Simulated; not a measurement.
# BSi (doublet): wave-function methods side by side at distance Si1–B2 = 3.613 Å, cc-pVTZ

How much of the correlation energy of BSi (doublet) does each wave-function method recover here?

Computed with an electronic-structure code, Gaussian basis. Level: cc-pVTZ, core rule «outside noble gas», up to 6 orbitals frozen.

Plan: UHF; CCSD(T) on ROHF; CCSD(T) on UHF; BCCD(T) on ROHF; CISD; CCSDT(Q) on ROHF; CCSDT(Q) on UHF; CASSCF and MRCISD+Q, 3 electrons in 3 orbitals; CASSCF and NEVPT2, 3 electrons in 3 orbitals; CASSCF and MRCISD+Q, 7 electrons in 8 orbitals; CASSCF and NEVPT2, 7 electrons in 8 orbitals.

13 further runs of the same task are left out: 3 for a known fault of the program, 9 that didn't finish, 1 set aside as unsound or not needed.

## Step 1: The system

The geometry derives from a PBE0/def2-TZVP stationary point (not a proven minimum). One bond is set to the value named and the two fragments are kept rigid.

2 atoms, charge 0, spin multiplicity 2.

Atoms are counted from 1 here; the program's logs count them from 0.

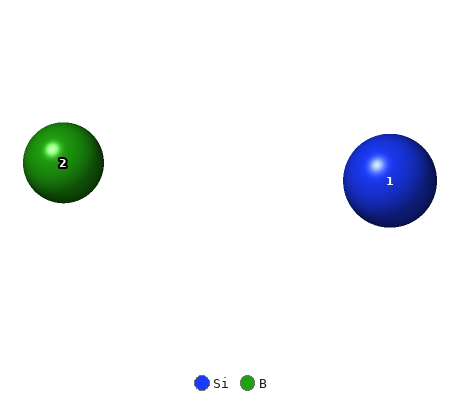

The geometry (silicon blue, boron green); atoms are numbered from 1 in the order of the file.

In the tables R marks a restricted open-shell determinant and U an unrestricted one; 'pair' is the active space of 3 electrons in 3 orbitals; 'valence' is the active space of 7 electrons in 8 orbitals; energies count from the table's Hartree-Fock row.

## Step 2: UHF

Contents of in.yaml:

```yaml
crystal:
  periodic: [false, false, false]
  atoms:
    - {symbol: Si, position_ang: [0.000000, 0.000000, 0.000000]}
    - {symbol: B, position_ang: [0.000000, 0.000000, 3.613000]}
basis:
  gaussian: {orbitals: cc-pVTZ}
magnetization: {spin_polarized: true, initial_magnetization: 1}
hamiltonian: {xc: hf}
output: {orbitals: {seedname: orbitals}}
```

Launch:

```
dft run in.yaml --threads 1 --pin off --events-out ev --progress --plain --max-ram 2393MiB
```

The program printed:

```text
Functional definition: HF
  name "HF"
  cite "Fock, Z. Phys. 61, 126 (1930) doi:10.1007/BF01340294"
  parent pbe
  exchange = exact_x
  correlation = 0
608 factors; their error is unknown
mean field evaluation 1: about -8524.5681 eV, gradient 7.2e0 eV
mean field evaluation 2: about -8525.3586 eV, gradient 5.9e0 eV
mean field evaluation 4: about -8526.0198 eV, gradient 1.8e0 eV
mean field evaluation 8: about -8525.8583 eV, gradient 4.6e-2 eV
mean field evaluation 16: about -8527.6925 eV, gradient 1.0e-1 eV
mean field evaluation 32: about -8527.7638 eV, gradient 1.0e0 eV
mean field evaluation 64: about -8527.7322 eV, gradient 4.2e-1 eV
mean field evaluation 96: about -8527.8101 eV, gradient 9.3e-2 eV
mean field evaluation 128: about -8527.6917 eV, gradient 2.2e-1 eV
mean field evaluation 160: about -8527.4149 eV, gradient 3.3e0 eV
mean field evaluation 192: about -8527.1601 eV, gradient 4.5e0 eV
mean field evaluation 224: about -8527.7465 eV, gradient 3.5e-1 eV
mean field evaluation 256: about -8526.8639 eV, gradient 3.9e0 eV
mean field evaluation 288: about -8524.5680 eV, gradient 7.2e0 eV
mean field evaluation 320: about -8526.1173 eV, gradient 5.0e-1 eV
mean field evaluation 352: about -8527.8373 eV, gradient 3.4e-6 eV
mean field -8527.83726310 eV, -313.3922390432 hartree, gradient 3.4e-6 eV, S^2 1.782871; 12 other end points of the search recorded, 0 dependent functions left out
reference -8527.83726310 eV, -313.3922390432 hartree; 10, 9 occupied and 54, 55 virtual orbitals, 608 factors
Total energy: -8527.83726310 eV, -313.3922390432 hartree
```

Wall time 4.2 s (1 thread of AMD EPYC 7B13, shared host).

From the report: ⟨S²⟩ of the determinant 1.783 (pure doublet: 0.75). The determinant is far from a pure spin state, so its energy mixes those of several spin states (harmless only where they are near-degenerate, as at dissociation).

## Step 3: CCSD(T) on ROHF

Contents of in.yaml:

```yaml
crystal:
  periodic: [false, false, false]
  atoms:
    - {symbol: Si, position_ang: [0.000000, 0.000000, 0.000000]}
    - {symbol: B, position_ang: [0.000000, 0.000000, 3.613000]}
basis:
  gaussian: {orbitals: cc-pVTZ}
magnetization: {spin_polarized: false, initial_magnetization: 1}
correlation: {method: ccsd_t, electrons: outside_noble_gas}
output: {forces: true}
```

Launched as before.

The program printed, shortened:

```text
Functional definition: HF
  name "HF"
  cite "Fock, Z. Phys. 61, 126 (1930) doi:10.1007/BF01340294"
  parent pbe
[...]
379 factors; integrals over basis functions are off by at most 1.2e-3 eV
[...]
mean field -8526.09756563 eV, -313.3283063404 hartree, gradient 1.4e-6 eV, S^2 0.750000; 26 other end points of the search recorded, 0 dependent functions left out
[...]
determinant -8526.09756563 eV, -313.3283063404 hartree, with singles and doubles -8530.81793304 eV, -313.5017766431 hartree
determinant -8526.04074610 eV, -313.3262182612 hartree, with singles and doubles -8530.78493574 eV, -313.5005640146 hartree
determinant -8525.95254728 eV, -313.3229770142 hartree, with singles and doubles -8530.68859184 eV, -313.4970234416 hartree
determinant -8525.93901165 eV, -313.3224795893 hartree, with singles and doubles -8531.49967128 eV, -313.5268300614 hartree
[...]
unrestricted determinant -8527.83754794 eV, -313.3922495109 hartree, S^2 1.7829
6 core orbitals not correlated: weight in the atoms' cores, before any rotation towards them, 1.000 or more for the frozen orbitals, at most 0.000 for the correlated occupied ones
reference -8525.93901165 eV, -313.3224795893 hartree; 4, 3 occupied and 54, 55 virtual orbitals, 379 factors
second order -3.94403190 eV of doubles, -0.07343013 eV of singles
cycle   1  -5.51601483 eV  change   -1.7e-6 eV  update   3.2e-6
[...]
cycle   6  -5.51601635 eV  change   -2.5e-7 eV  update   3.0e-7
perturbative correction -0.35938234 eV, -0.0132070575 hartree
WARN: these amplitudes may be one of several solutions (largest doubles amplitude 0.32, level shift 1.16 eV)
[...]
Total energy: -8531.81441035 eV, -313.5383965088 hartree
Atom 0 at     0.000000     0.000000     0.000000 Å, force    -0.000000     0.000000     0.438426 eV/Å
Atom 1 at     0.000000     0.000000     3.613000 Å, force    -0.000000    -0.000000    -0.438426 eV/Å
Dipole moment:     0.000000    -0.000000     0.044213 e Å
```

It took 23 s on 1 thread of AMD EPYC 7B13, shared host; peak memory 0.26 GiB.

From the report: correlation -5.8754 eV; T1 0.123; largest double amplitude 0.32. The report flags that the cluster equations may have other roots.

## Step 4: CCSD(T) on UHF

in.yaml: that of step 3 with these lines changed.

```diff
@@ -7,3 +7,3 @@
   gaussian: {orbitals: cc-pVTZ}
-magnetization: {spin_polarized: false, initial_magnetization: 1}
+magnetization: {spin_polarized: true, initial_magnetization: 1}
 correlation: {method: ccsd_t, electrons: outside_noble_gas}
```

Launched as before.

The program printed, shortened:

```text
Functional definition: HF
  name "HF"
  cite "Fock, Z. Phys. 61, 126 (1930) doi:10.1007/BF01340294"
  parent pbe
[...]
379 factors; integrals over basis functions are off by at most 1.2e-3 eV
[...]
mean field -8527.83754794 eV, -313.3922495109 hartree, gradient 1.7e-6 eV, S^2 1.782871; 37 other end points of the search recorded, 0 dependent functions left out
determinant -8527.83754794 eV, -313.3922495109 hartree, with singles and doubles -8531.76563173 eV, -313.5366039275 hartree
determinant -8527.74485152 eV, -313.3888429804 hartree, with singles and doubles -8531.67571905 eV, -313.5332996977 hartree
determinant -8527.71831023 eV, -313.3878676060 hartree, with singles and doubles -8531.65223389 eV, -313.5324366338 hartree
determinant -8527.70662277 eV, -313.3874380995 hartree, with singles and doubles -8531.62939845 eV, -313.5315974470 hartree
[...]
determinant -8526.06073839 eV, -313.3269529642 hartree, with singles and doubles -8531.48426976 eV, -313.5262640660 hartree
6 core orbitals not correlated: weight in the atoms' cores, before any rotation towards them, 1.000 or more for the frozen orbitals, at most 0.000 for the correlated occupied ones
reference -8527.83754794 eV, -313.3922495109 hartree; 4, 3 occupied and 54, 55 virtual orbitals, 379 factors
second order -2.77535698 eV of doubles, -0.00000000 eV of singles
cycle   1  -3.83156161 eV  change   -1.2e-6 eV  update   4.4e-6
[...]
cycle  17  -3.83156261 eV  change   -1.8e-8 eV  update   2.2e-8
perturbative correction -0.11955518 eV, -0.0043935717 hartree
[...]
Total energy: -8531.78866572 eV, -313.5374504112 hartree
Atom 0 at     0.000000     0.000000     0.000000 Å, force     0.000000    -0.000000     0.294039 eV/Å
Atom 1 at     0.000000     0.000000     3.613000 Å, force    -0.000000     0.000000    -0.294039 eV/Å
Dipole moment:     0.000000    -0.000000     0.173075 e Å
```

Wall time 39 s (1 thread of AMD EPYC 7B13, shared host).

From the report: ⟨S²⟩ of the determinant 1.783 (pure doublet: 0.75); correlation -3.9511 eV; T1 0.019; largest double amplitude 0.11. The determinant is far from a pure spin state, so its energy mixes those of several spin states (harmless only where they are near-degenerate, as at dissociation).

## Step 5: BCCD(T) on ROHF

Contents of in.yaml:

```yaml
crystal:
  periodic: [false, false, false]
  atoms:
    - {symbol: Si, position_ang: [0.000000, 0.000000, 0.000000]}
    - {symbol: B, position_ang: [0.000000, 0.000000, 3.613000]}
basis:
  gaussian: {orbitals: cc-pVTZ}
magnetization: {spin_polarized: false, initial_magnetization: 1}
correlation: {method: bccd_t, electrons: outside_noble_gas}
```

The command is unchanged.

The program printed, shortened:

```text
Functional definition: HF
  name "HF"
  cite "Fock, Z. Phys. 61, 126 (1930) doi:10.1007/BF01340294"
  parent pbe
[...]
379 factors; integrals over basis functions are off by at most 1.2e-3 eV
[...]
mean field -8526.09756563 eV, -313.3283063404 hartree, gradient 1.4e-6 eV, S^2 0.750000; 26 other end points of the search recorded, 0 dependent functions left out
[...]
determinant -8526.09756563 eV, -313.3283063404 hartree, with singles and doubles -8530.81793304 eV, -313.5017766431 hartree
determinant -8526.04074610 eV, -313.3262182612 hartree, with singles and doubles -8530.78493574 eV, -313.5005640146 hartree
determinant -8525.95254728 eV, -313.3229770142 hartree, with singles and doubles -8530.68859184 eV, -313.4970234416 hartree
determinant -8525.93901165 eV, -313.3224795893 hartree, with singles and doubles -8531.49967128 eV, -313.5268300614 hartree
[...]
determinant -8525.93901165 eV, -313.3224795893 hartree, with singles and doubles -8531.37348753 eV, -313.5221928940 hartree
determinant -8525.93901165 eV, -313.3224795893 hartree, with singles and doubles -8531.45502479 eV, -313.5251893333 hartree
unrestricted determinant -8527.83754794 eV, -313.3922495109 hartree, S^2 1.7829
6 core orbitals not correlated: weight in the atoms' cores, before any rotation towards them, 1.000 or more for the frozen orbitals, at most 0.000 for the correlated occupied ones
reference -8525.93901165 eV, -313.3224795893 hartree; 4, 3 occupied and 54, 55 virtual orbitals, 379 factors
second order -3.94403190 eV of doubles, -0.07343013 eV of singles
cycle   1  -5.61345193 eV  change   -9.7e-2 eV  update   5.9e-2
[...]
cycle  19  -5.66614025 eV  change   -1.2e-6 eV  update   5.6e-6
perturbative correction -0.14654477 eV, -0.0053854208 hartree
WARN: these amplitudes may be one of several solutions (largest doubles amplitude 0.11, level shift 1.16 eV)
Total energy: -8531.75169667 eV, -313.5360918237 hartree
```

It took 20 s on 1 thread of AMD EPYC 7B13, shared host.

From the report: correlation -5.8127 eV; largest double amplitude 0.11. The report flags that the cluster equations may have other roots.

## Step 6: CISD

in.yaml: that of step 5 with these lines changed.

```diff
@@ -8,2 +8,2 @@
 magnetization: {spin_polarized: false, initial_magnetization: 1}
-correlation: {method: bccd_t, electrons: outside_noble_gas}
+correlation: {active_space: {ras: {orbitals: [3, 1, 54], electrons: 7, max_holes: 2, max_particles: 2}, fixed_orbitals: true}}
```

The command is unchanged.

The program printed, shortened:

```text
Functional definition: HF
  name "HF"
  cite "Fock, Z. Phys. 61, 126 (1930) doi:10.1007/BF01340294"
  parent pbe
[...]
379 factors; integrals over basis functions are off by at most 1.2e-3 eV
[...]
mean field -8526.09756563 eV, -313.3283063404 hartree, gradient 1.4e-6 eV, S^2 0.750000; 23 other end points of the search recorded, 0 dependent functions left out
reference -8526.09756563 eV, -313.3283063404 hartree; 10, 9 occupied and 54, 55 virtual orbitals, 379 factors
state -8530.24442801 eV, -313.4807007220 hartree
Total energy: -8530.24442801 eV, -313.4807007220 hartree
```

Wall time 4.3 s (1 thread of AMD EPYC 7B13, shared host).

From the report: 18,886 determinants.

## Step 7: CCSDT(Q) on ROHF

in.yaml: that of step 6 with these lines changed.

```diff
@@ -8,2 +8,2 @@
 magnetization: {spin_polarized: false, initial_magnetization: 1}
-correlation: {active_space: {ras: {orbitals: [3, 1, 54], electrons: 7, max_holes: 2, max_particles: 2}, fixed_orbitals: true}}
+correlation: {method: ccsdt_q, electrons: outside_noble_gas}
```

Launched as before.

The program printed, shortened:

```text
Functional definition: HF
  name "HF"
  cite "Fock, Z. Phys. 61, 126 (1930) doi:10.1007/BF01340294"
  parent pbe
[...]
688 factors; integrals over basis functions are off by at most 1.4e-7 eV
[...]
mean field -8526.09757434 eV, -313.3283066604 hartree, gradient 8.7e-6 eV, S^2 0.750000; 25 other end points of the search recorded, 0 dependent functions left out
[...]
determinant -8526.09757434 eV, -313.3283066604 hartree, with singles and doubles -8530.81763360 eV, -313.5017656391 hartree
determinant -8526.04075515 eV, -313.3262185937 hartree, with singles and doubles -8530.78473121 eV, -313.5005564984 hartree
determinant -8525.95256385 eV, -313.3229776232 hartree, with singles and doubles -8530.68841063 eV, -313.4970167825 hartree
determinant -8525.93901180 eV, -313.3224795946 hartree, with singles and doubles -8531.49957568 eV, -313.5268265482 hartree
[...]
determinant -8525.93901180 eV, -313.3224795946 hartree, with singles and doubles -8531.37349780 eV, -313.5221932713 hartree
determinant -8525.93901180 eV, -313.3224795946 hartree, with singles and doubles -8531.45503503 eV, -313.5251897095 hartree
unrestricted determinant -8527.83755300 eV, -313.3922496970 hartree, S^2 1.7829
6 core orbitals not correlated: weight in the atoms' cores, before any rotation towards them, 1.000 or more for the frozen orbitals, at most 0.000 for the correlated occupied ones
reference -8525.93901180 eV, -313.3224795946 hartree; 4, 3 occupied and 54, 55 virtual orbitals, 688 factors
second order -3.94407853 eV of doubles, -0.07342996 eV of singles
cycle   1  -5.51602383 eV  change   -5.9e-7 eV  update   7.1e-2
[...]
cycle  49  -5.92658686 eV  change    7.5e-8 eV  update   6.4e-7
perturbative correction -0.03920729 eV, -0.0014408412 hartree
WARN: these amplitudes may be one of several solutions (largest doubles amplitude 0.46, level shift 1.16 eV)
Total energy: -8531.90480594 eV, -313.5417184856 hartree
```

It took 79 s on 1 thread of AMD EPYC 7B13, shared host; peak memory 0.52 GiB.

From the report: correlation -5.9658 eV; T1 0.071; largest double amplitude 0.46. The report flags that the cluster equations may have other roots.

## Step 8: CCSDT(Q) on UHF

in.yaml: that of step 7 with these lines changed.

```diff
@@ -7,3 +7,3 @@
   gaussian: {orbitals: cc-pVTZ}
-magnetization: {spin_polarized: false, initial_magnetization: 1}
+magnetization: {spin_polarized: true, initial_magnetization: 1}
 correlation: {method: ccsdt_q, electrons: outside_noble_gas}
```

The command is unchanged.

The program printed, shortened:

```text
Functional definition: HF
  name "HF"
  cite "Fock, Z. Phys. 61, 126 (1930) doi:10.1007/BF01340294"
  parent pbe
[...]
688 factors; integrals over basis functions are off by at most 1.4e-7 eV
[...]
mean field -8527.83755300 eV, -313.3922496970 hartree, gradient 1.1e-6 eV, S^2 1.782871; 37 other end points of the search recorded, 0 dependent functions left out
determinant -8527.83755300 eV, -313.3922496970 hartree, with singles and doubles -8531.76618088 eV, -313.5366241084 hartree
determinant -8527.74485629 eV, -313.3888431556 hartree, with singles and doubles -8531.67606947 eV, -313.5333125753 hartree
determinant -8527.71831474 eV, -313.3878677717 hartree, with singles and doubles -8531.65271926 eV, -313.5324544709 hartree
determinant -8527.70662934 eV, -313.3874383412 hartree, with singles and doubles -8531.62998959 eV, -313.5316191709 hartree
[...]
determinant -8527.40126203 eV, -313.3762162995 hartree, with singles and doubles -8531.19381901 eV, -313.5155901976 hartree
determinant -8526.06073857 eV, -313.3269529708 hartree, with singles and doubles -8531.48717875 eV, -313.5263709693 hartree
6 core orbitals not correlated: weight in the atoms' cores, before any rotation towards them, 1.000 or more for the frozen orbitals, at most 0.000 for the correlated occupied ones
reference -8527.83755300 eV, -313.3922496970 hartree; 4, 3 occupied and 54, 55 virtual orbitals, 688 factors
second order -2.77537312 eV of doubles, -0.00000000 eV of singles
cycle   1  -3.42918865 eV  change   -6.5e-1 eV  update   8.7e-2
[...]
cycle  89  -4.03347119 eV  change   -4.1e-7 eV  update   5.2e-7
perturbative correction -0.04070390 eV, -0.0014958406 hartree
WARN: the results are in doubt because among natural orbitals the method converges to other amplitudes
Total energy: -8531.91172809 eV, -313.5419728698 hartree
In doubt: among natural orbitals the method converges to other amplitudes
```

It took 2.1 min on 1 thread of AMD EPYC 7B13, shared host; peak memory 0.48 GiB.

From the report: ⟨S²⟩ of the determinant 1.783 (pure doublet: 0.75); correlation -4.0742 eV; T1 0.036; largest double amplitude 0.21. The determinant is far from a pure spin state, so its energy mixes those of several spin states (harmless only where they are near-degenerate, as at dissociation). Mind the lines of doubt at the end of the log.

## Step 9: CASSCF and MRCISD+Q, 3 electrons in 3 orbitals

Contents of in.yaml:

```yaml
crystal:
  periodic: [false, false, false]
  atoms:
    - {symbol: Si, position_ang: [0.000000, 0.000000, 0.000000]}
    - {symbol: B, position_ang: [0.000000, 0.000000, 3.613000]}
basis:
  gaussian: {orbitals: cc-pVTZ}
magnetization: {spin_polarized: false, initial_magnetization: 1}
correlation: {method: fic_mrcisd_q, electrons: outside_noble_gas, active_space: {window: {electrons: 3, orbitals: 3}}}
```

Same command.

The program printed, shortened:

```text
Functional definition: HF
  name "HF"
  cite "Fock, Z. Phys. 61, 126 (1930) doi:10.1007/BF01340294"
  parent pbe
[...]
379 factors; integrals over basis functions are off by at most 1.2e-3 eV
[...]
mean field -8526.09756563 eV, -313.3283063404 hartree, gradient 1.4e-6 eV, S^2 0.750000; 23 other end points of the search recorded, 0 dependent functions left out
reference -8526.09756563 eV, -313.3283063404 hartree; 10, 9 occupied and 54, 55 virtual orbitals, 379 factors
state -8527.63199955 eV, -313.3846957467 hartree
contracted CI cycle   1: correlation 0.00000000 eV, 0.0000000000 hartree, residual 1.26e1 eV
contracted CI cycle   2: correlation -3.64116382 eV, -0.1338103025 hartree, residual 2.54e0 eV
contracted CI cycle   3: correlation -3.80272039 eV, -0.1397473967 hartree, residual 7.29e-1 eV
[...]
contracted CI cycle  10: correlation -4.49484173 eV, -0.1651823867 hartree, residual 1.18e-2 eV
contracted CI cycle  11: correlation -4.49484641 eV, -0.1651825590 hartree, residual 6.55e-3 eV
contracted CI cycle  12: correlation -4.49484780 eV, -0.1651826098 hartree, residual 3.58e-3 eV
contracted CI cycle  13: correlation -4.49484821 eV, -0.1651826252 hartree, residual 2.03e-3 eV
contracted CI cycle  14: correlation -4.49484834 eV, -0.1651826298 hartree, residual 1.00e-3 eV
contracted CI cycle  15: correlation -4.49484837 eV, -0.1651826309 hartree, residual 5.06e-4 eV
contracted CI cycle  16: correlation -4.49484838 eV, -0.1651826312 hartree, residual 2.58e-4 eV
contracted CI cycle  17: correlation -4.49484838 eV, -0.1651826313 hartree, residual 1.36e-4 eV
state -8526.35627061 eV, -313.3378135729 hartree; corrected -8531.91528582 eV, -313.5421036140 hartree
state -8527.63199955 eV, -313.3846957467 hartree; corrected -8531.94228623 eV, -313.5430958607 hartree
Total energy: -8531.94228623 eV, -313.5430958607 hartree
```

Wall time 8.5 s (1 thread of AMD EPYC 7B13, shared host).

From the report: 5 determinants; active occupations 1.49, 1.00, 0.51.

## Step 10: CASSCF and NEVPT2, 3 electrons in 3 orbitals

in.yaml: that of step 9 with these lines changed.

```diff
@@ -8,2 +8,2 @@
 magnetization: {spin_polarized: false, initial_magnetization: 1}
-correlation: {method: fic_mrcisd_q, electrons: outside_noble_gas, active_space: {window: {electrons: 3, orbitals: 3}}}
+correlation: {method: sc_nevpt2, electrons: outside_noble_gas, active_space: {window: {electrons: 3, orbitals: 3}}}
```

Launched as before.

The program printed, shortened:

```text
Functional definition: HF
  name "HF"
  cite "Fock, Z. Phys. 61, 126 (1930) doi:10.1007/BF01340294"
  parent pbe
[...]
379 factors; integrals over basis functions are off by at most 1.2e-3 eV
[...]
mean field -8526.09756563 eV, -313.3283063404 hartree, gradient 1.4e-6 eV, S^2 0.750000; 23 other end points of the search recorded, 0 dependent functions left out
reference -8526.09756563 eV, -313.3283063404 hartree; 10, 9 occupied and 54, 55 virtual orbitals, 379 factors
state -8527.63199955 eV, -313.3846957467 hartree
state -8527.63199955 eV, -313.3846957467 hartree; corrected -8530.74290869 eV, -313.4990195491 hartree
state -8526.35627061 eV, -313.3378135729 hartree
state -8526.35627061 eV, -313.3378135729 hartree; corrected -8529.84511030 eV, -313.4660260670 hartree
state -8527.63199955 eV, -313.3846957467 hartree; corrected -8530.74290869 eV, -313.4990195491 hartree
Total energy: -8530.74290869 eV, -313.4990195491 hartree
```

It took 8 s on 1 thread of AMD EPYC 7B13, shared host.

From the report: 5 determinants; active occupations 1.49, 1.00, 0.51.

(Part 1 of 2 ends here.)
